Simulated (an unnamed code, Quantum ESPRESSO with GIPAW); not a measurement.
# A reference line for 19F shifts with PBEsol

The shieldings are calculated: GIPAW with PBEsol, plane-wave PAW files from pslibrary 1.0.0 recipes, without spin-orbit coupling and without the macroscopic shape term, which differs by a few ppm between crystals (Quantum ESPRESSO with GIPAW, a patched development version). 

Measured isotropic shifts (zero at CFCl3) beside calculated shieldings:

```
crystal  space group             site       geometry  measured δ (ppm)  σ_iso (ppm)                                       source
    TlF         Pbcm     bound to Tl5  atoms relaxed             -19.1        127.4                      arXiv:1609.03770 (2016)
   InF3         R-3c     bound to In2  atoms relaxed            -209.2        342.5                      arXiv:1609.03770 (2016)
   ScF3        Pm-3m     bound to Sc2       as given               -36         84.2                       arXiv:1105.1645 (2011)
   LaF3        P-3c1     bound to La4  atoms relaxed             -23.6         71.1                       arXiv:1105.1645 (2011)
   LaF3        P-3c1     bound to La3  atoms relaxed              25.3         10.3                       arXiv:1105.1645 (2011)
   LaF3        P-3c1     bound to La3  atoms relaxed              16.9         29.0                       arXiv:1105.1645 (2011)
    YF3         Pnma      bound to Y3  atoms relaxed             -68.1        164.9                       arXiv:1105.1645 (2011)
    YF3         Pnma      bound to Y3  atoms relaxed             -56.9        154.4                       arXiv:1105.1645 (2011)
 BaLiF3        Pm-3m  bound to Li2Ba4       as given             -98.2        219.6                       arXiv:1105.1645 (2011)
  K3YF6       P2_1/c     bound to YK3  atoms relaxed             -91.5        204.4  Dabachi et al., Dalton Trans. (2018) (2018)
  K3YF6       P2_1/c     bound to YK4  atoms relaxed             -87.5        195.1  Dabachi et al., Dalton Trans. (2018) (2018)
  K3YF6       P2_1/c     bound to YK3  atoms relaxed             -82.8        192.5  Dabachi et al., Dalton Trans. (2018) (2018)
   MgF2     P4_2/mnm     bound to Mg3  atoms relaxed            -197.3        348.6                       arXiv:1105.1645 (2011)
```

**Question.** What straight line links the two, and how large is the scatter?

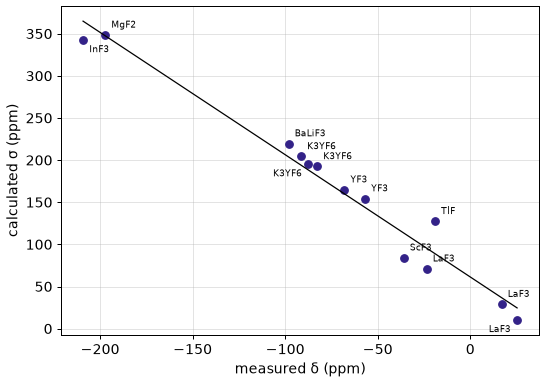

Calculated shielding against measured shift, with the fitted line.

Least squares over all points gives σ = 61.3 − 1.451 δ. Shifts read back from the line scatter by 13 ppm r.m.s. over a range of 234 ppm. The misses (ppm): TlF -26.4, InF3 +15.5, ScF3 +20.3, LaF3 +16.9, LaF3 +9.8, LaF3 +5.3, YF3 -3.3, YF3 -7.2, BaLiF3 -10.9, K3YF6 -7.1, K3YF6 -4.7, K3YF6 -7.6, MgF2 -0.7. TlF, ScF3 and LaF3 are of another kind (F next to heavy atoms and F bound to cations with low empty d or f shells (Ca, Sc, Ti, La and kin; for O also their heavier kin), which semilocal functionals deshield too much). Without them σ = 83.8 − 1.292 δ, with a scatter of 5.3 ppm, and the points left out miss that line by -15, +36, +33, +32 and +25 ppm. The slope has a standard error of 0.05: over these points differences of shielding come out too large, though single compounds at the ends of the range weigh much in that.

Wall times in the study that this comes from, which may hold more runs than are used here (PBEsol), on shared hosts:

| program | run | formula | atoms | k-mesh | cutoff | hardware | runs | wall time |
| --- | --- | --- | --- | --- | --- | --- | --- | --- |
| unnamed code | SCF and fields at the nuclei | K3YF6; YF3; LaF3 | 16 to 24 | 4×3×2 to 3×3×4 | 420 eV | 8 threads of Arm Neoverse V2 | 3 | 2.1 to 3 s each |
| unnamed code | SCF and fields at the nuclei | BaLiF3 | 5 | 4×4×4 | 420 eV | 4 threads of Intel Xeon Platinum 8488C (Sapphire Rapids) | 1 | 0.92 s |
| unnamed code | SCF and fields at the nuclei | ScF3 | 4 | 4×4×4 | 420 eV | 4 threads of Arm Neoverse N1 | 1 | 1.2 s |
| unnamed code | SCF and fields at the nuclei | InF3 | 8 | 5×5×5 | 420 eV | 4 threads of Arm Neoverse V2 | 1 | 1.7 s |
| unnamed code | SCF and fields at the nuclei | TlF | 8 | 5×5×6 | 420 eV | 4 threads of Arm Neoverse V1 | 1 | 4.5 s |

Each time is that of one step. Some steps read the files of earlier runs, which need not all be listed here.

[Logs are printed without paths, hosts, clocks, repeated set-up lines and the standing remarks that a program may print on its own settings, such as how far it seeks lower states.]

[Hosts, paths, dates, database ids (printed as entryN), source tags and the programs' standing remarks are cut or masked in the printed files.]

[This study's Quantum ESPRESSO runs used a patched development version (8.0dev).]
